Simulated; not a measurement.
# Electron–phonon coupling of Sc on finer and finer meshes

Sc in the hexagonal space group P6₃/mmc, a = 3.319 Å and c = 5.161 Å. Computed with PBE. λ is the coupling constant of electrons and phonons, and the mesh of the coupling is the one on which the scattering of electrons was summed.

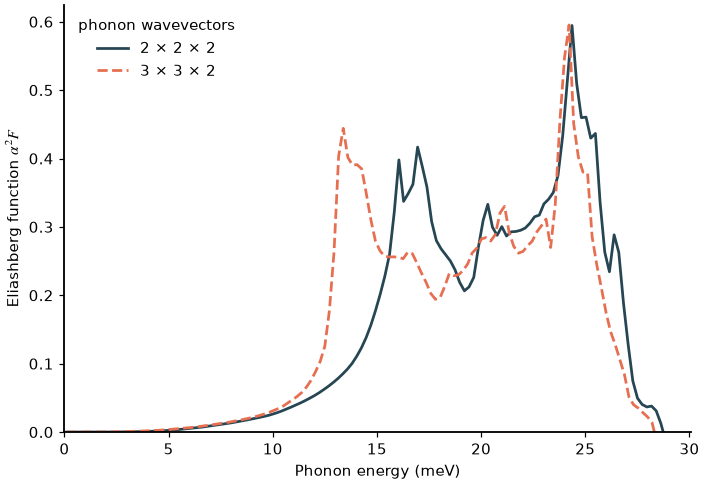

| phonon wavevectors | k-points | mesh of the coupling | λ | mean resistivity at 300 K (μΩ cm) |
| --- | --- | --- | --- | --- |
| 2 × 2 × 2 | 6 × 6 × 4 | 8 × 8 × 8 | 0.452 | 49.0 |
| 3 × 3 × 2 | 9 × 9 × 6 | 18 × 18 × 8 | 0.490 | 53.8 |

From the coarser to the finer set of meshes λ goes from 0.452 to 0.490, a change of 8.4 %. The meshes of electrons and phonons grow together, so the change belongs to both. Halving the mesh of the coupling within the last run changes λ by 7 %, so it is settled no better than that. How far the last value still is from that of endlessly fine meshes can't be read off these runs.

Run times and hardware (DFPT phonons and electron-phonon coupling, PBE, Sc, 2 atoms, cutoff 420 eV), all on 4 threads of Arm Neoverse V2, shared host:

| k-mesh | q-mesh | dense mesh | wall time |
| --- | --- | --- | --- |
| 6×6×4 | 2×2×2 | 8×8×8 | 25 s |
| 9×9×6 | 3×3×2 | 18×18×8 | 2.5 min |
